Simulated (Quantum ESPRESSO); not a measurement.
# Density of states and valence spectrum of 1H-TaSe₂ monolayer

1H-TaSe₂ monolayer; a = 3.389 Å in the plane. A PBEsol calculation by Quantum ESPRESSO (a plane-wave cutoff of 544 eV and 12 × 12 × 1 k-points). Each shell's density of states is weighted with its atomic cross section and its angular factor (linearly polarised light, analyser at 0°) and broadened (Gaussian of 0.6 eV, Lorentzian of 0.2 eV growing by 0.08 eV per eV of depth). Atoms further below the surface count less.

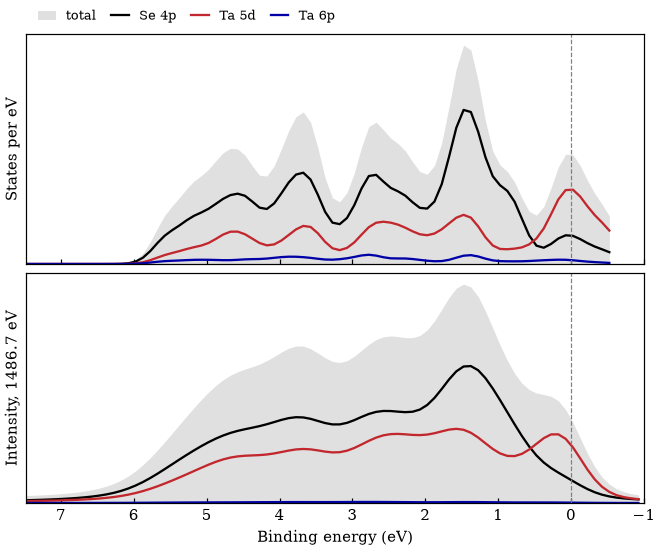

Of the filled states in the plot 29 % are Ta 5d, but they give 40 % of the intensity that these states yield at 1486.7 eV, since their cross section per electron is the larger one. In the plot the spectrum peaks at 1.5 eV (Se 4p, 62 %) and 3.8 eV (Se 4p, 55 %). Another strong line lies outside the plot: Se 4s at 12.5 eV.

Kohn–Sham levels stand in for ionisation energies here, which is an approximation. The run has no spin–orbit coupling, which matters for Ta. The real material distorts into a charge-density wave below some temperature, which this small cell can't hold.

Measured cost of this study's runs, whether or not they are used above (TaSe2, 3 atoms, k-mesh 12×12×1, cutoff 544.2 eV), all on 4 MPI ranks of Intel Xeon at 2.70GHz, shared host:

| program | run | level | wall time |
| --- | --- | --- | --- |
| Quantum ESPRESSO's pw.x | SCF | PBEsol, spin-polarised | 2.4 min |
| Quantum ESPRESSO's projwfc.x | projections | PBEsol | 5.3 s |

Each time is that of one step. Some steps read the files of earlier runs, which need not all be listed here.

[This study's Quantum ESPRESSO runs used version 7.5.]
